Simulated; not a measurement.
## Run report: CH5FSeSi, single-point calculation

System: CH5FSeSi, SMILES C[Se][SiH2]F.
Method: RKS wB97X/def2-mTZVPP.

The geometry comes from this level: PBE0-D4/def2-TZVP.

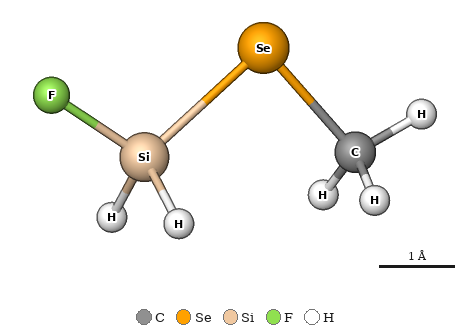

*The structure (ball-and-stick view, seen at an oblique angle).*

Input file
```yaml
crystal:
  periodic: [false, false, false]
  atoms:
    - {symbol: C, position_ang: [0.332217, 1.536272, 0.082475]}
    - {symbol: Se, position_ang: [1.070773, -0.021794, 1.018625]}
    - {symbol: Si, position_ang: [-0.275186, -1.477501, -0.062014]}
    - {symbol: F, position_ang: [0.046276, -2.940477, 0.491004]}
    - {symbol: H, position_ang: [0.509986, 1.458926, -0.988528]}
    - {symbol: H, position_ang: [-0.730996, 1.639261, 0.291516]}
    - {symbol: H, position_ang: [0.862915, 2.401286, 0.475041]}
    - {symbol: H, position_ang: [-1.705436, -1.178748, 0.199067]}
    - {symbol: H, position_ang: [-0.022147, -1.463625, -1.524388]}
basis:
  gaussian: {orbitals: def2-mTZVPP, final_grid: {core_spheres: 20, valence_spheres: 16, degree: 47}}
hamiltonian: {xc: {name: wB97X}}
accuracy: high
```

Launch command:
```bash
dft run in.yaml --threads 4 --pin off --events-out ev --progress --plain --max-ram 10444MiB
```

What the program printed
```
Functional definition: wB97X
  name "wB97X"
  cite "Chai & Head-Gordon, J. Chem. Phys. 128, 084106 (2008) doi:10.1063/1.2834918"
  cite "Becke, J. Chem. Phys. 107, 8554 (1997) doi:10.1063/1.475007"
  parameter omega = 0.3/bohr
  parameter cx = 0.157706
  parameter cx1 = 0.726479
  parameter cx2 = 1.04760
  parameter cx3 = -5.70635
  parameter cx4 = 13.2794
  parameter css1 = -4.33879
  parameter css2 = 18.2308
  parameter css3 = -31.7430
  parameter css4 = 17.2901
  parameter cos1 = 2.37031
  parameter cos2 = -11.3995
  parameter cos3 = 6.58405
  parameter cos4 = -3.78132
  # The coefficients of nought are those of the uniform gas.
  exchange = spin_sum(e_x_unif_sr(omega)*poly(b97_u_x, 1 - cx, cx1, cx2, cx3, cx4)) + cx*exact_x_sr(omega)
      + exact_x_lr(omega)
  correlation = spin_sum(e_c_pw_same_spin*poly(b97_u_same, 1, css1, css2, css3, css4))
      + integral(e_c_pw_opposite_spin*poly(b97_u_opposite, 1, cos1, cos2, cos3, cos4))
2658 factors; integrals over basis functions are off by at most 2.3e-8 eV
439 factors; integrals over basis functions are off by at most 2.6e-9 eV
mean field evaluation 1: about -77063.9821 eV, gradient 3.8e1 eV
mean field evaluation 2: about -77064.0706 eV, gradient 4.1e1 eV
mean field evaluation 4: about -77066.2811 eV, gradient 1.3e0 eV
mean field evaluation 8: about -77066.4132 eV, gradient 5.9e-2 eV
mean field evaluation 16: about -77066.4132 eV, gradient 3.1e-5 eV
mean field -77066.41320095 eV, -2832.1384476440 hartree, gradient 8.1e-8 eV, S^2 0.000000; 0 other end points of the search recorded, 0 dependent functions left out
reference -77066.41319774 eV, -2832.1384475259 hartree; 34, 34 occupied and 97, 97 virtual orbitals, 2658 factors
Total energy: -77066.41319774 eV, -2832.1384475259 hartree
```

Results in brief

| quantity | value |
| --- | --- |
| outcome | converged |
| total energy | −77066.4132 eV |
| SCF solution under orbital rotations | stable |
| hardware | 4 threads of Arm Neoverse V1, 23 GiB of memory available, shared host |
| wall time | 4.7 s (CPU time 17 s) |
| peak memory | 0.69 GiB |
